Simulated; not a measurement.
**NaNiO2: which magnetic order is lowest**

Aim: find out whether NaNiO2 carries moments, and which collinear order costs least.

Program: an electronic-structure code. Level of theory: PBEsol with U = 6 eV on Ni d; plane-wave spin-polarised DFT, collinear, default PAW files, self-consistent single point. Results are calculated unless marked as measured.

### 1. The starting structure

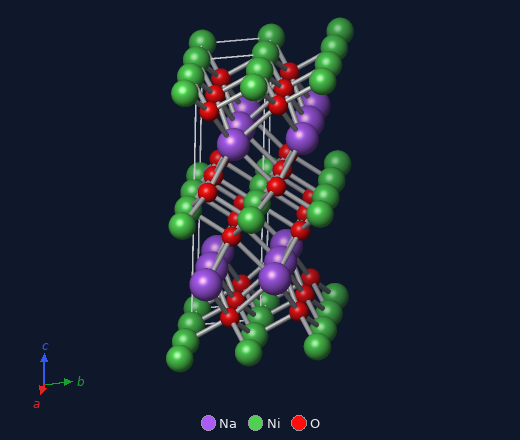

Start, viewed slightly off an axis; sodium purple, nickel green, oxygen red. 3×2×1 cells are drawn. Bonds to atoms that aren't drawn are left out. Some periodic images of atoms are drawn too.

### 2. Start 1: ferro ++

A self-consistent run from these starting moments shows which magnetic state they lead to.

All moments start parallel, the simplest order.

Contents of input.yaml:

```yaml
crystal:
  lattice:
    - [2.998778031, 0.0, 0.0]
    - [-1.4993890155, 2.5970179552, 0.0]
    - [0.0, 0.0, 10.679021]
  atoms:
    - { symbol: Na, position: [0.33333333, 0.66666667, 0.75] }
    - { symbol: Na, position: [0.66666667, 0.33333333, 0.25] }
    - { symbol: Ni, position: [0.0, 0.0, 0.0], spin: 2.0 }
    - { symbol: Ni, position: [0.0, 0.0, 0.5], spin: 2.0 }
    - { symbol: O, position: [0.66666667, 0.33333333, 0.902896] }
    - { symbol: O, position: [0.33333333, 0.66666667, 0.097104] }
    - { symbol: O, position: [0.33333333, 0.66666667, 0.402896] }
    - { symbol: O, position: [0.66666667, 0.33333333, 0.597104] }
magnetization:
  spin_polarized: true
kpoints:
  mp_grid: { grid: [10, 10, 2] }
hamiltonian:
  xc: pbesol
  hubbard:
    sites: [{ species: Ni, l: d, u_eff: 6.0 }]
    projectors: ortho-atomic
scf:
  occupations: { method: fermi_dirac, width: 0.1 }
checkpoint:
  write: ground.run
  compress: false
  write_wavefunctions: false
  write_every: 100000
```

Run with:

```console
$ dft run input.yaml --threads 4 --pin off --max-ram 8192MiB --backend cpu --events-out ev --progress --plain --runs-dir out
```

Numbers of over 12 decimals in the logs are rounded to 6 here.

Output:

```text
Engine: dft, aarch64-unknown-linux-gnu
Pseudopotentials: kind: paw
Pseudopotential: Na, paw, valence charge 9, recommended cutoff 420 eV (normal), Na.paw
Pseudopotential: Ni, paw, valence charge 18, recommended cutoff 420 eV (normal), Ni.paw
Pseudopotential: O, paw, valence charge 6, recommended cutoff 420 eV (normal), O.paw
Functional definition: PBEsol
  exchange = pbesol_x
  correlation = pbesol_c
Crystal: 8 atoms, lattice volume = 83.167 Å³
Basis set: ecut = 420 eV, 1559 PW (Γ)
Bands: 50, of which v1, the nominal top of the filled ones, is band 39 counted from 1 (38 counted from 0)
Symmetry: 24 space group operations
Space group: P63/mmc (ITA 194), of the structure as read, at distance tolerance 4.4e-5 Å
Magnetic group: BNS 194.263 (UNI 1493), of the structure as read, at distance tolerance 4.4e-5 Å
k-points: 28 of 200
Non-local potential: Na, projectors of the file, l = 0: 3, l = 1: 2, l = 2: 1
Non-local potential: Ni, projectors of the file, l = 0: 3, l = 1: 2, l = 2: 3, l = 3: 1
Non-local potential: O, projectors of the file, l = 0: 2, l = 1: 2, l = 2: 1
PAW form: soft (Blöchl's): semilocal exchange-correlation on the pseudo side does not see the compensation charge
PAW frozen core: Na, regenerated for the run's functional, and the local potential with it (the file was generated under x = pbe(κ = 0.804, μ = 0.219515), c = pbe(β = 0.066725))
PAW frozen core: Ni, regenerated for the run's functional, and the local potential with it (the file was generated under x = pbe(κ = 0.804, μ = 0.219515), c = pbe(β = 0.066725))
PAW frozen core: O, regenerated for the run's functional, and the local potential with it (the file was generated under x = pbe(κ = 0.804, μ = 0.219515), c = pbe(β = 0.066725))
PAW one-centre angular grid: Na, 110 points (default); XC on 64 Gauss nodes
PAW one-centre angular grid: Ni, 590 points (default); XC on 64 Gauss nodes
PAW one-centre angular grid: O, 110 points (default); XC on 64 Gauss nodes
Initial density: superposition of atomic densities (chi_scale 0.1, normalization cell, long waves kept (reshape's long-wave potential 0.13 eV rms))
Starting moments: Σ|m| = 4 μB on 2 of 8 sites
Initial wavefunctions: pseudopotential atomic-orbital guess
Functional: x = pbesol(κ = 0.804, μ = 0.123457), c = pbesol(β = 0.046)
SCF iter   1: F=—  HF=-16804.712668 eV  |F-HF|=—  |Δ(HF+E_count)|=         —  Δρ=2.63e-1 (↑8.06e-2 ↓2.63e-1)  dr2=6.83e1  dr2_m=8.46e0  M=1.606 μB ∫|m|=1.634 μB  β_m=0.30  ethr=3.10e-3  ⟨swp⟩=5.8  Hψ=9567  notcnv=0  defer=34
preconditioner: auto → Kerker (q_TF=auto, 2.699 Å⁻¹)  [metal: Δε(μ)=0.030 eV  Ē_g=17.662 eV  σ=0.100 eV  W_gap=0.07  n_scr=38 (ndim 8)  ℏωp=31.0 eV  f_vac=0.001  D(μ)=4.95/eV (n_scr^D=52)]
spin=Collinear: Kerker preconditioning applied to the charge; magnetization (m = ρ↑ − ρ↓) channel mixes plain (no charge-response kernel on spin).
SCF iter   2: F=—  HF=-16797.502732 eV  |F-HF|=—  |Δ(HF+E_count)|=    7.21e0  Δρ=6.10e-2 (↑4.71e-2 ↓6.10e-2)  dr2=4.66e0  dr2_m=2.28e-1  M=3.125 μB ∫|m|=3.151 μB  β_m=1.00  ethr=3.10e-3  ⟨swp⟩=3.5  Hψ=6904  notcnv=0  defer=150
SCF iter   3: F=—  HF=-16797.754220 eV  |F-HF|=—  |Δ(HF+E_count)|=   2.51e-1  Δρ=3.92e-2 (↑3.52e-2 ↓3.92e-2)  dr2=1.45e0  dr2_m=4.59e-1  M=2.017 μB ∫|m|=2.471 μB  β_m=0.30  ethr=3.10e-3  ⟨swp⟩=2.5  Hψ=5856  notcnv=0  defer=148
SCF iter   4: F=—  HF=-16798.379191 eV  |F-HF|=—  |Δ(HF+E_count)|=   6.25e-1  Δρ=2.05e-2 (↑1.78e-2 ↓2.05e-2)  dr2=6.44e-1  dr2_m=1.39e-1  M=2.011 μB ∫|m|=2.685 μB  β_m=1.00  ethr=1.86e-3  ⟨swp⟩=2.8  Hψ=5575  notcnv=0  defer=135
SCF iter   5: F=—  HF=-16798.803566 eV  |F-HF|=—  |Δ(HF+E_count)|=   4.24e-1  Δρ=1.67e-2 (↑8.69e-3 ↓1.67e-2)  dr2=6.47e-1  dr2_m=1.55e-2  M=2.000 μB ∫|m|=2.863 μB  β_m=1.00  ethr=8.26e-4  ⟨swp⟩=2.9  Hψ=4903  notcnv=0  defer=135
SCF iter   6: F=—  HF=-16799.045038 eV  |F-HF|=—  |Δ(HF+E_count)|=   2.41e-1  Δρ=7.52e-3 (↑6.05e-3 ↓7.52e-3)  dr2=1.67e-1  dr2_m=7.04e-3  M=2.000 μB ∫|m|=2.978 μB  β_m=1.00  ethr=8.26e-4  ⟨swp⟩=2.4  Hψ=3817  notcnv=0  defer=132
SCF iter   7: F=—  HF=-16799.148077 eV  |F-HF|=—  |Δ(HF+E_count)|=   1.03e-1  Δρ=5.12e-3 (↑5.12e-3 ↓3.24e-3)  dr2=2.81e-2  dr2_m=1.58e-3  M=2.000 μB ∫|m|=3.035 μB  β_m=1.00  ethr=2.15e-4  ⟨swp⟩=2.1  Hψ=4536  notcnv=0  defer=135
SCF iter   8: F=—  HF=-16799.237739 eV  |F-HF|=—  |Δ(HF+E_count)|=   8.97e-2  Δρ=6.15e-3 (↑6.15e-3 ↓2.90e-3)  dr2=3.94e-2  dr2_m=2.69e-3  M=2.000 μB ∫|m|=3.101 μB  β_m=1.00  ethr=3.60e-5  ⟨swp⟩=2.1  Hψ=3514  notcnv=0  defer=135
SCF iter   9: F=—  HF=-16799.283560 eV  |F-HF|=—  |Δ(HF+E_count)|=   4.58e-2  Δρ=2.45e-3 (↑1.79e-3 ↓2.45e-3)  dr2=1.10e-3  dr2_m=2.77e-3  M=2.000 μB ∫|m|=3.179 μB  β_m=1.00  ethr=3.60e-5  ⟨swp⟩=1.8  Hψ=3470  notcnv=0  defer=135
SCF iter  10: F=—  HF=-16799.319873 eV  |F-HF|=—  |Δ(HF+E_count)|=   3.63e-2  Δρ=4.37e-3 (↑1.15e-3 ↓4.37e-3)  dr2=1.63e-2  dr2_m=2.34e-3  M=2.000 μB ∫|m|=3.256 μB  β_m=1.00  ethr=1.40e-6  ⟨swp⟩=2.0  Hψ=3881  notcnv=0  defer=135
[...]
spin-set hold released at iteration 11 (site moments contracting): the magnetisation degrees of freedom join the quasi-Newton model from the next iteration; the mixer history was flushed
[...]
SCF iter  13: F=—  HF=-16799.384534 eV  |F-HF|=—  |Δ(HF+E_count)|=   2.39e-2  Δρ=2.80e-3 (↑2.80e-3 ↓2.10e-3)  dr2=1.00e-3  dr2_m=4.30e-3  M=2.000 μB ∫|m|=3.455 μB  β_m=0.82  ethr=1.40e-6  ⟨swp⟩=2.0  Hψ=4949  notcnv=0  defer=135
SCF iter  14: F=—  HF=-16799.391148 eV  |F-HF|=—  |Δ(HF+E_count)|=   6.61e-3  Δρ=2.65e-3 (↑3.86e-4 ↓2.65e-3)  dr2=6.01e-3  dr2_m=1.28e-3  M=2.000 μB ∫|m|=3.550 μB  β_m=0.91  ethr=1.28e-6  ⟨swp⟩=2.0  Hψ=5352  notcnv=0  defer=135
SCF iter  15: F=—  HF=-16799.390753 eV  |F-HF|=—  |Δ(HF+E_count)|=   3.95e-4  Δρ=5.91e-4 (↑5.91e-4 ↓3.33e-4)  dr2=3.51e-4  dr2_m=4.20e-5  M=2.000 μB ∫|m|=3.574 μB  β_m=0.93  ethr=1.28e-6  ⟨swp⟩=2.0  Hψ=4961  notcnv=0  defer=135
SCF iter  16: F=—  HF=-16799.390708 eV  |F-HF|=—  |Δ(HF+E_count)|=   4.49e-5  Δρ=1.55e-4 (↑1.45e-4 ↓1.55e-4)  dr2=1.12e-4  dr2_m=1.90e-6  M=2.000 μB ∫|m|=3.584 μB  β_m=0.90  ethr=4.50e-7  ⟨swp⟩=2.0  Hψ=4764  notcnv=0  defer=135
SCF iter  17: F=—  HF=-16799.390697 eV  |F-HF|=—  |Δ(HF+E_count)|=   1.06e-5  Δρ=1.32e-4 (↑1.26e-4 ↓1.32e-4)  dr2=7.41e-5  dr2_m=6.12e-7  M=2.000 μB ∫|m|=3.586 μB  β_m=0.95  ethr=1.44e-7  ⟨swp⟩=2.0  Hψ=3131  notcnv=0  defer=135
SCF iter  18: F=—  HF=-16799.390685 eV  |F-HF|=—  |Δ(HF+E_count)|=   1.21e-5  Δρ=3.07e-5 (↑3.07e-5 ↓2.58e-5)  dr2=4.36e-6  dr2_m=1.84e-7  M=2.000 μB ∫|m|=3.585 μB  β_m=0.89  ethr=9.51e-8  ⟨swp⟩=2.0  Hψ=3058  notcnv=0  defer=137
SCF iter  19: F=—  HF=-16799.390685 eV  |F-HF|=—  |Δ(HF+E_count)|=   3.76e-7  Δρ=1.88e-5 (↑1.69e-5 ↓1.88e-5)  dr2=6.44e-7  dr2_m=2.47e-8  M=2.000 μB ∫|m|=3.584 μB  β_m=0.94  ethr=5.58e-9  ⟨swp⟩=2.3  Hψ=3964  notcnv=0  defer=137
iter 20 met the thresholds in force, and the SCF goes on: an eigenvalue changes by 0.60 meV, over its tolerance of 0.50 meV (output.eigenvalues, Limitations)
SCF iter  20: F=-16799.390685 eV  HF=-16799.390685 eV  |F-HF|=1.23e-8  |Δ(HF+E_count)|=   6.46e-8  Δρ=4.30e-6 (↑4.30e-6 ↓3.94e-6)  dr2=4.06e-8  dr2_m=1.62e-9  M=2.000 μB ∫|m|=3.584 μB  β_m=0.90  ethr=1.28e-10  ⟨swp⟩=1.5  Hψ=7498  notcnv=0
SCF iter  21: F=-16799.390685 eV  HF=-16799.390685 eV  |F-HF|=4.05e-9  |Δ(HF+E_count)|=  7.17e-10  Δρ=1.91e-6 (↑1.51e-6 ↓1.91e-6)  dr2=8.40e-9  dr2_m=2.93e-10  M=2.000 μB ∫|m|=3.584 μB  ethr=5.21e-11  ⟨swp⟩=1.0  Hψ=7015  notcnv=0
SCF 1 converged in 21 iterations: F = -16799.390685 eV  dr2 = 8.40e-9
  greatest PAW one-centre occupation: 1.001 electrons in one spin orbital (limit 2), on the Ni atom at site 2 (counted from 0), in its partial waves of l = 1
SCF converged after 21 iterations
an eigenvalue changed by more than its tolerance at an iteration that met the thresholds in force, so the SCF went on 1 time: the last check found none over its tolerance
Magnetization: 2.0000 μB (40.0000 up, 38.0000 down)
Absolute magnetization: 3.5824 μB (∫|ρ↑−ρ↓|, with the PAW one-centre terms)
Spin contamination: 0.6714 ħ² per cell (⟨S²⟩ above its minimum at these occupations)
Per-site moments (μB) at R_I (Å): [(0.00486758, 0.981674), (0.00486758, 0.981674), (1.324484, 0.832481), (1.324484, 0.832481), (-0.179104, 0.832481), (-0.179104, 0.832481), (-0.179104, 0.832481), (-0.179104, 0.832481)]
Free energy (F): -16799.390685 eV
Harris-Foulkes:  -16799.390685 eV  (|F-HF|=4.05e-9)
Internal energy: -16799.269071 eV  (E = F + TS)
E sigma→0 (E₀):  -16799.329878 eV
Entropy (-TS):   -0.121614 eV (-15.202 meV/atom)
Fermi energy:    8.301349 eV
--- Per-component energies (eV) ---
  E_band       = -1255.339662
  E_kinetic    = 1486.570065
  E_local      = -12728.980880  (includes V_loc(G=0)·N_el)
  E_nonlocal   = 1698.939934
  E_hartree    = 5133.820810
  E_xc         = -533.117987
  E_vxc        = -686.654722  (∫ρ·V_xc dr)
  E_hubbard    = 3.321740  (on-site DFT+U / exact-exchange correction)
  E_vhub       = -43.086674  (the Hubbard potential's part of the band-sum identity)
  E_paw        = -4297.281064  (= ΣΔE_a)
  E_vpaw       = -1249.785104  (= ΣTr[D̂ρ^β])
  E_aug_tail   = 0.011336  (compensation charges beyond the density's cutoff)
  E_ewald      = -7563.198142
  E_core_change = 0.645117  (= ΣΔE_core)
  E_smearing   = -0.121614  (= −TS)
  E_closure    = 0.000000  (closes the sum)
  Σ components = -16799.390685   (vs F -16799.390685, Δ=0.00e0)
Occupation matrices written to <dir>
```

Elapsed: 8.8 s, on 4 threads of Arm Neoverse V1, shared host; peak memory 0.55 GiB.

Site moment by atom:

| atom | site moment (μB) |
| --- | --- |
| Na1 | 0.00 |
| Na2 | 0.00 |
| Ni3 | 1.32 |
| Ni4 | 1.32 |
| O5 | -0.18 |
| O6 | -0.18 |
| O7 | -0.18 |
| O8 | -0.18 |

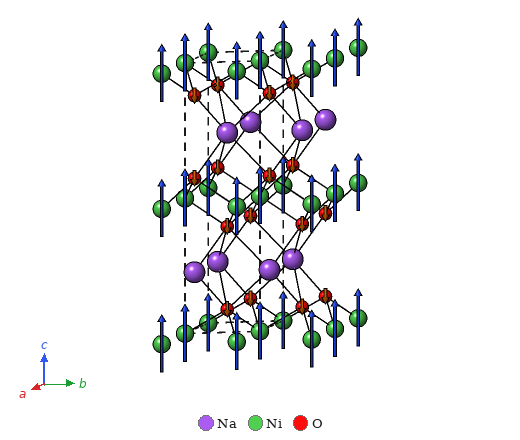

Site moment as arrows, the longest 1.32 μB. Up and down stand for the sign. Arrows give size and sign along the axis of quantisation, drawn up and down the page. Each arrow also spans its atom, so small moments look longer than they are. The two directions have two colours. Bonds to atoms that aren't drawn are left out. 2×2×1 cells are drawn. Some periodic images of atoms are drawn too.

The run ends ferromagnetic, with moments up to 1.32 μB.

### 3. Order 2, typed as antiferro q=(0,1/2,0) +−+−

Wavevectors q are in fractions of the reciprocal vectors of the first cell as typed.

Opposed moments come next; the k mesh has the same density, so that energies compare.

To compare like with like, the orbital state of the lowest run so far is carried over.

The cell is doubled to 16 atoms to hold this order.

Contents of input.yaml:

```yaml
crystal:
  lattice:
    - [2.998778031, 0.0, 0.0]
    - [-2.998778031, 5.1940359104, 0.0]
    - [0.0, 0.0, 10.679021]
  atoms:
    - { symbol: Na, position: [0.33333333, 0.333333335, 0.75] }
    - { symbol: Na, position: [0.33333333, 0.833333335, 0.75] }
    - { symbol: Na, position: [0.66666667, 0.166666665, 0.25] }
    - { symbol: Na, position: [0.66666667, 0.666666665, 0.25] }
    - { symbol: Ni, position: [0.0, 0.0, 0.0], spin: 2.0 }
    - { symbol: Ni, position: [0.0, 0.5, 0.0], spin: -2.0 }
    - { symbol: Ni, position: [0.0, 0.0, 0.5], spin: 2.0 }
    - { symbol: Ni, position: [0.0, 0.5, 0.5], spin: -2.0 }
    - { symbol: O, position: [0.66666667, 0.166666665, 0.902896] }
    - { symbol: O, position: [0.66666667, 0.666666665, 0.902896] }
    - { symbol: O, position: [0.33333333, 0.333333335, 0.097104] }
    - { symbol: O, position: [0.33333333, 0.833333335, 0.097104] }
    - { symbol: O, position: [0.33333333, 0.333333335, 0.402896] }
    - { symbol: O, position: [0.33333333, 0.833333335, 0.402896] }
    - { symbol: O, position: [0.66666667, 0.166666665, 0.597104] }
    - { symbol: O, position: [0.66666667, 0.666666665, 0.597104] }
magnetization:
  spin_polarized: true
kpoints:
  mp_grid: { grid: [10, 5, 2] }
hamiltonian:
  xc: pbesol
  hubbard:
    occupation_matrices:
      a2_more:
        matrix:
          - [0.9955, 0.0, 0.0, 0.0, 0.0]
          - [0.0, 0.9411, 0.0, 0.0, -0.0397]
          - [0.0, 0.0, 0.9411, -0.0397, 0.0]
          - [0.0, 0.0, -0.0397, 0.9658, 0.0]
          - [0.0, -0.0397, 0.0, 0.0, 0.9658]
      a2_less:
        matrix:
          - [0.9962, 0.0, 0.0, 0.0, 0.0]
          - [0.0, 0.53, 0.0, 0.0, -0.3654]
          - [0.0, 0.0, 0.53, -0.3654, 0.0]
          - [0.0, 0.0, -0.3654, 0.7114, 0.0]
          - [0.0, -0.3654, 0.0, 0.0, 0.7114]
      a3_more:
        matrix:
          - [0.9955, 0.0, 0.0, 0.0, 0.0]
          - [0.0, 0.9411, 0.0, 0.0, 0.0397]
          - [0.0, 0.0, 0.9411, 0.0397, 0.0]
          - [0.0, 0.0, 0.0397, 0.9658, 0.0]
          - [0.0, 0.0397, 0.0, 0.0, 0.9658]
      a3_less:
        matrix:
          - [0.9962, 0.0, 0.0, 0.0, 0.0]
          - [0.0, 0.53, 0.0, 0.0, 0.3654]
          - [0.0, 0.0, 0.53, 0.3654, 0.0]
          - [0.0, 0.0, 0.3654, 0.7114, 0.0]
          - [0.0, 0.3654, 0.0, 0.0, 0.7114]
    sites:
      - { site: 4, l: d, u_eff: 6.0, starting_ns: [{ spin: up, occupation_matrix: a2_more }, { spin: down, occupation_matrix: a2_less }] }
      - { site: 5, l: d, u_eff: 6.0, starting_ns: [{ spin: up, occupation_matrix: a2_less }, { spin: down, occupation_matrix: a2_more }] }
      - { site: 6, l: d, u_eff: 6.0, starting_ns: [{ spin: up, occupation_matrix: a3_more }, { spin: down, occupation_matrix: a3_less }] }
      - { site: 7, l: d, u_eff: 6.0, starting_ns: [{ spin: up, occupation_matrix: a3_less }, { spin: down, occupation_matrix: a3_more }] }
    projectors: ortho-atomic
scf:
  occupations: { method: fermi_dirac, width: 0.1 }
  lower_state_search: "off"
checkpoint:
  write: ground.run
  compress: false
  write_wavefunctions: false
  write_every: 100000
output:
  write_density: true
  write_potential: true
  elf: true
  volumetric_format: npy
```

Output:

```text
[...]
Crystal: 16 atoms, lattice volume = 166.334 Å³
Basis set: ecut = 420 eV, 3185 PW (Γ)
Bands: 99, of which v1, the nominal top of the filled ones, is band 78 counted from 1 (77 counted from 0)
Symmetry: 8 space group operations
[...]
k-points: 36 of 100
[...]
Starting moments: Σ|m| = 8 μB on 4 of 16 sites
Starting magnetic order: antiferromagnet; a translation exchanges its spin sublattices: spin-degenerate at every k-point
[...]
the translation (0, 0.5, 0) carries every atom to within crystal.symmetry.tolerance of an atom of its element with the starting moment reversed, but both spin channels are solved: the dense FFT box has an odd point count along it
SCF iter   1: F=—  HF=-33609.953989 eV  |F-HF|=—  |Δ(HF+E_count)|=         —  Δρ=1.48e-1 (↑1.48e-1 ↓1.48e-1)  dr2=8.23e1  dr2_m=7.90e0  M=-0.000 μB ∫|m|=3.931 μB  β_m=0.30  ethr=3.10e-3  ⟨swp⟩=5.6  Hψ=24102  notcnv=0  defer=107
[...]
SCF iter  19: F=-33598.622830 eV  HF=-33598.622830 eV  |F-HF|=1.34e-8  |Δ(HF+E_count)|=   9.15e-9  Δρ=3.05e-6 (↑3.05e-6 ↓2.34e-6)  dr2=2.44e-8  dr2_m=3.70e-9  M=0.000 μB ∫|m|=6.537 μB  ethr=6.41e-11  ⟨swp⟩=10.2  Hψ=26072  notcnv=0
SCF 1 converged in 19 iterations: F = -33598.622830 eV  dr2 = 2.44e-8
[...]
SCF converged after 19 iterations
Magnetization: 0.0000 μB (78.0000 up, 78.0000 down)
Absolute magnetization: 6.5661 μB (∫|ρ↑−ρ↓|, with the PAW one-centre terms)
[...]
Per-site moments (μB) at R_I (Å): [(0.00283539, 0.981674), (-0.00283533, 0.981674), (-0.00283533, 0.981674), (0.00283539, 0.981674), (1.331494, 0.832481), (-1.331492, 0.832481), (1.331494, 0.832481), (-1.331492, 0.832481), (-0.058298, 0.832481), (0.058299, 0.832481), (0.058299, 0.832481), (-0.058298, 0.832481), (0.058299, 0.832481), (-0.058298, 0.832481), (-0.058298, 0.832481), (0.058299, 0.832481)]
Free energy (F): -33598.622830 eV
[...]
Internal energy: -33598.319033 eV  (E = F + TS)
E sigma→0 (E₀):  -33598.470932 eV
Entropy (-TS):   -0.303797 eV (-18.987 meV/atom)
Fermi energy:    8.269253 eV
[...]
--- Specified on-site occupations, and those of the state reported ---
  electrons in the specified blocks: 33.1532 specified, 33.1645 found
  site 5 (l=d) ↑: largest change of an orbital's occupation 0.0092; electrons 3.4790 specified, 3.4790 found; spectral distance 0.0119
[...]
site 6 (l=d) ↓: largest change of an orbital's occupation 0.0092; electrons 3.4790 specified, 3.4789 found; spectral distance 0.0119
[...]
--- Band table (eV; the first three rows and the last of 72) ---
  k-point 0 ↑: bands = [... 74 lower, 7.2331, 7.2585, 8.3522, 8.6055, 8.8035, 8.8316, 11.4457, 11.5148, ... 17 higher]
  k-point 1 ↑: bands = [... 74 lower, 7.2358, 7.2358, 8.4822, 8.4822, 8.8176, 8.8176, 11.4783, 11.4783, ... 17 higher]
  k-point 2 ↑: bands = [... 74 lower, 7.2205, 7.2600, 8.0842, 8.4001, 8.7550, 8.7826, 11.2257, 11.3828, ... 17 higher]
  k-point 35 ↓: bands = [... 74 lower, 6.8156, 6.8156, 8.0677, 8.0677, 8.2123, 8.2123, 11.2668, 11.2668, ... 17 higher]
Occupation matrices written to <dir>
```

It took 40 s on 4 threads; peak memory 1.3 GiB.

Site moment by atom:

| atom | site moment (μB) |
| --- | --- |
| Na1 | 0.00 |
| Na2 | 0.00 |
| Na3 | 0.00 |
| Na4 | 0.00 |
| Ni5 | 1.33 |
| Ni6 | -1.33 |
| Ni7 | 1.33 |
| Ni8 | -1.33 |
| O9 | -0.06 |
| O10 | 0.06 |
| O11 | 0.06 |
| O12 | -0.06 |
| O13 | 0.06 |
| O14 | -0.06 |
| O15 | -0.06 |
| O16 | 0.06 |

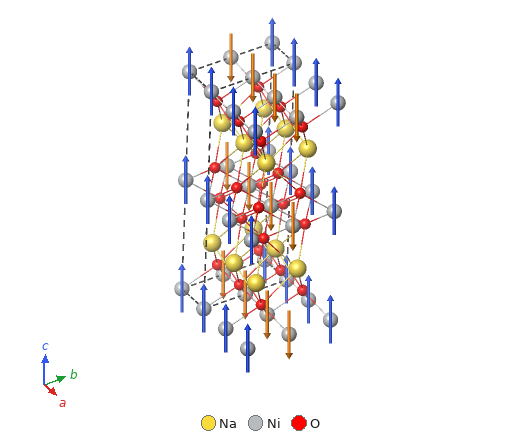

Site moment as arrows, the longest 1.33 μB. Up and down stand for the sign. Arrows give size and sign along the axis of quantisation, drawn up and down the page. The two directions have two colours. Bonds to atoms that aren't drawn are left out. 3×1×1 cells are drawn. Some periodic images of atoms are drawn too.

The run ends antiferromagnetic, with moments up to 1.33 μB, 9.91 meV an atom above the first run in free energy.

(Part 1 of 2 ends here.)

[Logs and program files are shortened in this print: banners, set-up blocks, solver, clock and traceback lines can be left out without a mark of their own.]

[Logs are printed without paths, hosts, clocks, repeated set-up lines and the standing remarks that a program may print on its own settings, such as how far it seeks lower states.]

[Hosts, paths, dates, database ids (printed as entryN), source tags and the programs' standing remarks are cut or masked in the printed files.]

[Where a cell is said to come from a database of computed structures, the database is the Materials Project.]
